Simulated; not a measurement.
# AlGaH (quartet): correlated methods under varied settings at distance Al1–Ga2 = 1.892 Å

What do other methods and options give for AlGaH (quartet) at this geometry, and how long do they take?

The runs use an electronic-structure code, Gaussian basis; the settings change from run to run.

16 further runs of the same task are left out: 14 that didn't finish, 2 set aside as unsound or not needed.

## 1. The system

The geometry derives from a PBE0/def2-TZVP stationary point (not a proven minimum). One bond is set to the value named and the two fragments are kept rigid. No spin-orbit coupling is included. The filled d shell of Ga may be among the frozen orbitals whatever the setting's name suggests; the logs give the count.

3 atoms, charge 0, spin multiplicity 4.

Atoms are counted from 1 here; the program's logs count them from 0.

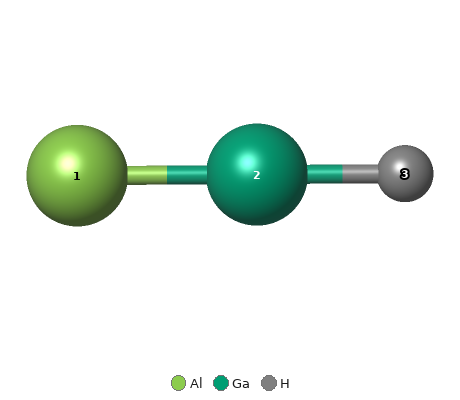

The geometry (aluminium green, gallium teal, hydrogen grey); atoms are numbered from 1 in the order of the file.

## 2. MP2 on UHF/6-31G*

Contents of in.yaml:

```yaml
crystal:
  periodic: [false, false, false]
  atoms:
    - {symbol: Al, position_ang: [0.000000, 0.000000, 1.780900]}
    - {symbol: Ga, position_ang: [0.000000, 0.000000, -0.111100]}
    - {symbol: H, position_ang: [0.000000, 0.000000, -1.669800]}
basis:
  gaussian: {orbitals: "6-31G*"}
magnetization: {spin_polarized: true, initial_magnetization: 3}
correlation: {method: mp2, electrons: outside_noble_gas}
output: {forces: true}
```

Started as:

```bash
dft run in.yaml --threads 1 --pin off --events-out ev --progress --plain --max-ram 2393MiB
```

The log of the run:

```text
Functional definition: HF
  name "HF"
  cite "Fock, Z. Phys. 61, 126 (1930) doi:10.1007/BF01340294"
  parent pbe
  exchange = exact_x
  correlation = 0
508 factors; integrals over basis functions are off by at most 1.1e-3 eV
mean field evaluation 1: about -58920.2674 eV, gradient 6.5e0 eV
mean field evaluation 2: about -58920.3031 eV, gradient 6.5e0 eV
mean field evaluation 4: about -58921.1961 eV, gradient 1.7e0 eV
mean field evaluation 8: about -58921.2840 eV, gradient 2.0e-1 eV
mean field evaluation 16: about -58921.2859 eV, gradient 1.6e-6 eV
mean field -58921.28589723 eV, -2165.3173184411 hartree, gradient 1.6e-6 eV, S^2 3.755430; 0 other end points of the search recorded, 0 dependent functions left out
19 core orbitals not correlated: weight in the atoms' cores, before any rotation towards them, 0.996 or more for the frozen orbitals, at most 0.003 for the correlated occupied ones
reference -58921.28589723 eV, -2165.3173184411 hartree; 5, 2 occupied and 32, 35 virtual orbitals, 508 factors
second order -1.97006207 eV of doubles, -0.00000000 eV of singles
the calculation of the forces begins
Total energy: -58923.25595929 eV, -2165.3897168867 hartree
Atom 0 at     0.000000     0.000000     1.780900 Å, force    -0.000000     0.000000    10.754679 eV/Å
Atom 1 at     0.000000     0.000000    -0.111100 Å, force     0.000000    -0.000000   -10.436082 eV/Å
Atom 2 at     0.000000     0.000000    -1.669800 Å, force     0.000000     0.000000    -0.318597 eV/Å
Dipole moment:     0.000000    -0.000000     0.094981 e Å
```

It took 1.9 s on 1 thread of Arm Neoverse V2, shared host.

From the report: ⟨S²⟩ of the determinant 3.755 (pure quartet: 3.75).

## 3. HF/6-31G

Contents of in.yaml:

```yaml
crystal:
  periodic: [false, false, false]
  atoms:
    - {symbol: Al, position_ang: [0.000000, 0.000000, 1.780900]}
    - {symbol: Ga, position_ang: [0.000000, 0.000000, -0.111100]}
    - {symbol: H, position_ang: [0.000000, 0.000000, -1.669800]}
basis:
  gaussian: {orbitals: 6-31G}
magnetization: {spin_polarized: false, initial_magnetization: 3}
hamiltonian: {xc: hf}
output: {forces: true, orbitals: {seedname: orbitals}}
```

The command is unchanged.

The log of the run, cut to the lines that bear on the results:

```text
Functional definition: HF
  name "HF"
  cite "Fock, Z. Phys. 61, 126 (1930) doi:10.1007/BF01340294"
  parent pbe
[...]
421 factors; integrals over basis functions are off by at most 5.5e-4 eV
[...]
mean field -58919.52435247 eV, -2165.2525828654 hartree, gradient 4.6e-5 eV, S^2 3.750000; 0 other end points of the search recorded, 0 dependent functions left out
[...]
reference -58919.52435247 eV, -2165.2525828654 hartree; 24, 21 occupied and 20, 23 virtual orbitals, 421 factors
Total energy: -58919.52435247 eV, -2165.2525828654 hartree
Atom 0 at     0.000000     0.000000     1.780900 Å, force    -0.000000    -0.000000    11.159838 eV/Å
Atom 1 at     0.000000     0.000000    -0.111100 Å, force     0.000000     0.000000   -11.051068 eV/Å
Atom 2 at     0.000000     0.000000    -1.669800 Å, force     0.000000     0.000000    -0.108770 eV/Å
Dipole moment:     0.000000     0.000000     0.024864 e Å
```

Wall time 1.2 s (1 thread of Arm Neoverse V2, shared host).

## 4. HF/STO-3G

Contents of in.yaml:

```yaml
crystal:
  periodic: [false, false, false]
  atoms:
    - {symbol: Al, position_ang: [0.000000, 0.000000, 1.780900]}
    - {symbol: Ga, position_ang: [0.000000, 0.000000, -0.111100]}
    - {symbol: H, position_ang: [0.000000, 0.000000, -1.669800]}
basis:
  gaussian: {orbitals: STO-3G}
magnetization: {spin_polarized: true, initial_magnetization: 3}
hamiltonian: {xc: hf}
accuracy: high
output: {orbitals: {seedname: orbitals}}
```

Same command.

The log of the run, cut to the lines that bear on the results:

```text
Functional definition: HF
  name "HF"
  cite "Fock, Z. Phys. 61, 126 (1930) doi:10.1007/BF01340294"
  parent pbe
[...]
409 factors; integrals over basis functions are off by at most 8.8e-9 eV
[...]
mean field -58244.90857429 eV, -2140.4609102881 hartree, gradient 2.2e-8 eV, S^2 3.757081; 8 other end points of the search recorded, 0 dependent functions left out
reference -58244.90857429 eV, -2140.4609102881 hartree; 24, 21 occupied and 4, 7 virtual orbitals, 409 factors
Total energy: -58244.90857429 eV, -2140.4609102881 hartree
```

Wall time 2.4 s (1 thread of Arm Neoverse V2, shared host).

From the report: ⟨S²⟩ of the determinant 3.757 (pure quartet: 3.75).

## 5. MP2 on ROHF/6-31G

Contents of in.yaml:

```yaml
crystal:
  periodic: [false, false, false]
  atoms:
    - {symbol: Al, position_ang: [0.000000, 0.000000, 1.780900]}
    - {symbol: Ga, position_ang: [0.000000, 0.000000, -0.111100]}
    - {symbol: H, position_ang: [0.000000, 0.000000, -1.669800]}
basis:
  gaussian: {orbitals: 6-31G}
magnetization: {spin_polarized: false, initial_magnetization: 3}
correlation: {method: mp2, electrons: all}
```

Launched as before.

The log of the run:

```text
Functional definition: HF
  name "HF"
  cite "Fock, Z. Phys. 61, 126 (1930) doi:10.1007/BF01340294"
  parent pbe
  exchange = exact_x
  correlation = 0
421 factors; integrals over basis functions are off by at most 5.5e-4 eV
mean field evaluation 1: about -58918.4526 eV, gradient 7.9e0 eV
mean field evaluation 2: about -58918.4864 eV, gradient 7.9e0 eV
mean field evaluation 4: about -58919.4500 eV, gradient 1.9e0 eV
mean field evaluation 8: about -58919.5222 eV, gradient 2.5e-1 eV
mean field evaluation 16: about -58919.5244 eV, gradient 1.9e-6 eV
mean field -58919.52435247 eV, -2165.2525828654 hartree, gradient 1.9e-6 eV, S^2 3.750000; 0 other end points of the search recorded, 0 dependent functions left out
reference -58919.52435247 eV, -2165.2525828654 hartree; 24, 21 occupied and 20, 23 virtual orbitals, 421 factors
second order -7.35626257 eV of doubles, -0.02102187 eV of singles
Total energy: -58926.90163691 eV, -2165.5236930680 hartree
```

Wall time 1.1 s (1 thread of Arm Neoverse V2, shared host).

## 6. HF/6-31G

in.yaml, as its differences from that of step 5:

```diff
@@ -9,2 +9,4 @@
 magnetization: {spin_polarized: false, initial_magnetization: 3}
-correlation: {method: mp2, electrons: all}
+hamiltonian: {xc: hf}
+scf: {lower_state_search: off}
+output: {forces: true, orbitals: {seedname: orbitals}}
```

The command is unchanged.

The log of the run, cut to the lines that bear on the results:

```text
Functional definition: HF
  name "HF"
  cite "Fock, Z. Phys. 61, 126 (1930) doi:10.1007/BF01340294"
  parent pbe
[...]
421 factors; integrals over basis functions are off by at most 5.5e-4 eV
[...]
mean field -58919.52435247 eV, -2165.2525828654 hartree, gradient 1.9e-6 eV, S^2 3.750000; 0 other end points of the search recorded, 0 dependent functions left out
[...]
reference -58919.52435247 eV, -2165.2525828654 hartree; 24, 21 occupied and 20, 23 virtual orbitals, 421 factors
Total energy: -58919.52435247 eV, -2165.2525828654 hartree
Atom 0 at     0.000000     0.000000     1.780900 Å, force    -0.000000    -0.000000    11.159837 eV/Å
Atom 1 at     0.000000     0.000000    -0.111100 Å, force     0.000000     0.000000   -11.051065 eV/Å
Atom 2 at     0.000000     0.000000    -1.669800 Å, force     0.000000     0.000000    -0.108772 eV/Å
Dipole moment:     0.000000     0.000000     0.024860 e Å
Checks for a lower state left out: stability, starts, cluster_reference, orbital_swaps, neighbouring_geometries, increment
```

Run time: 1.1 s. Hardware: 1 thread of Arm Neoverse V2, shared host.

## 7. CASCI(5,7)/6-31G

in.yaml, as its differences from that of step 6:

```diff
@@ -9,4 +9,3 @@
 magnetization: {spin_polarized: false, initial_magnetization: 3}
-hamiltonian: {xc: hf}
-scf: {lower_state_search: off}
-output: {forces: true, orbitals: {seedname: orbitals}}
+correlation: {active_space: {window: {electrons: 5, orbitals: 7}, fixed_orbitals: true}}
+output: {forces: true}
```

Launched as before.

The log of the run, cut to the lines that bear on the results:

```text
Functional definition: HF
  name "HF"
  cite "Fock, Z. Phys. 61, 126 (1930) doi:10.1007/BF01340294"
  parent pbe
[...]
421 factors; integrals over basis functions are off by at most 5.5e-4 eV
[...]
mean field -58919.52435247 eV, -2165.2525828654 hartree, gradient 1.9e-6 eV, S^2 3.750000; 0 other end points of the search recorded, 0 dependent functions left out
reference -58919.52435247 eV, -2165.2525828654 hartree; 24, 21 occupied and 20, 23 virtual orbitals, 421 factors
state -58919.66599585 eV, -2165.2577881636 hartree
[...]
Total energy: -58919.66599585 eV, -2165.2577881636 hartree
Atom 0 at     0.000000     0.000000     1.780900 Å, force    -0.000000    -0.000000    11.394259 eV/Å
Atom 1 at     0.000000     0.000000    -0.111100 Å, force     0.000000     0.000000   -11.312080 eV/Å
Atom 2 at     0.000000     0.000000    -1.669800 Å, force     0.000000     0.000000    -0.082179 eV/Å
Dipole moment:     0.000000     0.000000     0.022850 e Å
```

It took 1.2 s on 1 thread of Arm Neoverse V2, shared host.

From the report: 68 determinants; active occupations 1.99, 1.00, 0.99, 0.99, 0.01, 0.01, 0.00.

## 8. MP2 on ROHF/def2-mTZVP

in.yaml, as its differences from that of step 7:

```diff
@@ -7,5 +7,5 @@
 basis:
-  gaussian: {orbitals: 6-31G}
+  gaussian: {orbitals: def2-mTZVP, point_charges: [{charge: -1.00, position_ang: [2.763, 0.872, -0.918]}]}
 magnetization: {spin_polarized: false, initial_magnetization: 3}
-correlation: {active_space: {window: {electrons: 5, orbitals: 7}, fixed_orbitals: true}}
+correlation: {method: mp2, electrons: outside_noble_gas}
 output: {forces: true}
```

The command is unchanged.

The log of the run, cut to the lines that bear on the results:

```text
Functional definition: HF
  name "HF"
  cite "Fock, Z. Phys. 61, 126 (1930) doi:10.1007/BF01340294"
  parent pbe
[...]
558 factors; integrals over basis functions are off by at most 9.7e-4 eV
[...]
mean field -58929.85134777 eV, -2165.6320929428 hartree, gradient 2.7e-6 eV, S^2 3.750000; 0 other end points of the search recorded, 0 dependent functions left out
19 core orbitals not correlated: weight in the atoms' cores, before any rotation towards them, 0.996 or more for the frozen orbitals, at most 0.003 for the correlated occupied ones
reference -58929.85134777 eV, -2165.6320929428 hartree; 5, 2 occupied and 37, 40 virtual orbitals, 558 factors
second order -1.98619294 eV of doubles, -0.01667534 eV of singles
[...]
Total energy: -58931.85421606 eV, -2165.7056969947 hartree
Atom 0 at     0.000000     0.000000     1.780900 Å, force    -0.222513    -0.070225    10.869512 eV/Å
Atom 1 at     0.000000     0.000000    -0.111100 Å, force     1.210395     0.382000   -10.855209 eV/Å
Atom 2 at     0.000000     0.000000    -1.669800 Å, force    -0.284294    -0.089723    -0.227789 eV/Å
Dipole moment:     0.417112     0.131640    -0.388630 e Å
```

It took 2 s on 1 thread of Arm Neoverse V2, shared host.

## 9. BCCD(T) on ROHF/6-31G

Contents of in.yaml:

```yaml
crystal:
  periodic: [false, false, false]
  atoms:
    - {symbol: Al, position_ang: [0.000000, 0.000000, 1.780900]}
    - {symbol: Ga, position_ang: [0.000000, 0.000000, -0.111100]}
    - {symbol: H, position_ang: [0.000000, 0.000000, -1.669800]}
basis:
  gaussian: {orbitals: 6-31G}
magnetization: {spin_polarized: false, initial_magnetization: 3}
correlation: {method: bccd_t, electrons: outside_noble_gas, diis_vectors: 12}
output: {forces: true}
```

Same command.

The log of the run, cut to the lines that bear on the results:

```text
Functional definition: HF
  name "HF"
  cite "Fock, Z. Phys. 61, 126 (1930) doi:10.1007/BF01340294"
  parent pbe
[...]
421 factors; integrals over basis functions are off by at most 5.5e-4 eV
[...]
mean field -58919.52435247 eV, -2165.2525828654 hartree, gradient 1.9e-6 eV, S^2 3.750000; 2 other end points of the search recorded, 0 dependent functions left out
[...]
determinant -58919.52435247 eV, -2165.2525828654 hartree, with singles and doubles -58921.19418793 eV, -2165.3139481864 hartree
determinant -58916.09745819 eV, -2165.1266468233 hartree, with singles and doubles -58917.52505666 eV, -2165.1791100994 hartree
19 core orbitals not correlated: weight in the atoms' cores, before any rotation towards them, 0.991 or more for the frozen orbitals, at most 0.004 for the correlated occupied ones
reference -58919.52435247 eV, -2165.2525828654 hartree; 5, 2 occupied and 20, 23 virtual orbitals, 421 factors
second order -1.17957365 eV of doubles, -0.01933096 eV of singles
cycle   1  -1.67206828 eV  change   -7.9e-2 eV  update   1.4e-2
[...]
cycle  11  -1.67678070 eV  change    2.6e-7 eV  update   4.7e-7
perturbative correction -0.03809150 eV, -0.0013998369 hartree
[...]
Total energy: -58921.23922468 eV, -2165.3156032565 hartree
Atom 0 at     0.000000     0.000000     1.780900 Å, force    -0.000000    -0.000000    11.468189 eV/Å
Atom 1 at     0.000000     0.000000    -0.111100 Å, force     0.000000     0.000000   -10.976156 eV/Å
Atom 2 at     0.000000     0.000000    -1.669800 Å, force     0.000000     0.000000    -0.492033 eV/Å
Dipole moment:    -0.000000    -0.000000     0.060964 e Å
```

Wall time 2.6 s (1 thread of Arm Neoverse V2, shared host).

From the report: correlation -1.7149 eV; largest double amplitude 0.06.

## 10. NEVPT2(7,5)/6-31G

in.yaml, as its differences from that of step 9:

```diff
@@ -9,3 +9,2 @@
 magnetization: {spin_polarized: false, initial_magnetization: 3}
-correlation: {method: bccd_t, electrons: outside_noble_gas, diis_vectors: 12}
-output: {forces: true}
+correlation: {method: sc_nevpt2, electrons: outside_noble_gas, active_space: {window: {electrons: 7, orbitals: 5}, states: [{multiplicity: 4, weights: [1, 0.5]}]}}
```

Same command.

The log of the run, cut to the lines that bear on the results:

```text
Functional definition: HF
  name "HF"
  cite "Fock, Z. Phys. 61, 126 (1930) doi:10.1007/BF01340294"
  parent pbe
[...]
734 factors; integrals over basis functions are off by at most 1.8e-7 eV
[...]
mean field -58919.52464261 eV, -2165.2525935276 hartree, gradient 2.1e-6 eV, S^2 3.750000; 0 other end points of the search recorded, 0 dependent functions left out
reference -58919.52464261 eV, -2165.2525935276 hartree; 24, 21 occupied and 20, 23 virtual orbitals, 734 factors
state -58919.49068992 eV, -2165.2513457894 hartree
state -58913.84910566 eV, -2165.0440213920 hartree
state -58919.49068992 eV, -2165.2513457894 hartree; corrected -58920.57557412 eV, -2165.2912145485 hartree
state -58913.84910566 eV, -2165.0440213920 hartree; corrected -58915.40479948 eV, -2165.1011920853 hartree
Total energy: -58918.85198258 eV, -2165.2278737274 hartree
```

It took 2 s on 1 thread of Arm Neoverse V2, shared host.

From the report: 3 determinants; active occupations (of the averaged states) 2.00, 1.67, 1.33, 1.00, 1.00.

## 11. The runs in one table

Where basis and cores are those of an earlier FCI/6-31G run (-58921.2566 eV), and the state is the same kind, the miss against it is given.

```csv
level,correlated,functions,energy (eV),from FCI (meV),time
MP2 on UHF/6-31G*,outside noble gas,56,-58923.2560,,1.9 s
HF/6-31G,,44,-58919.5244,1732.3,1.2 s
HF/STO-3G,,28,-58244.9086,,2.4 s
MP2 on ROHF/6-31G,all,44,-58926.9016,,1.1 s
HF/6-31G,,44,-58919.5244,1732.3,1.1 s
"CASCI(5,7)/6-31G",,44,-58919.6660,1590.6,1.2 s
MP2 on ROHF/def2-mTZVP (beside a point charge),outside noble gas,61,-58931.8542,,2 s
BCCD(T) on ROHF/6-31G,outside noble gas,44,-58921.2392,17.4,2.6 s
"NEVPT2(7,5)/6-31G (mean of several states)",outside noble gas,44,-58918.8520,,2 s
```

## 12. Summary of results

| quantity | value |
| --- | --- |
| runs | 9 |
| quickest | MP2 on ROHF/6-31G, 1.1 s |
| slowest | BCCD(T) on ROHF/6-31G, 2.6 s |

Total energies in different bases, with other cores or another treatment of relativity can't be set against each other. BCCD(T) on ROHF/6-31G took 2 times as long as MP2 on ROHF/6-31G; the jobs differ in more than the method. Hartree-Fock, CASSCF and CASCI lack dynamic correlation by design.
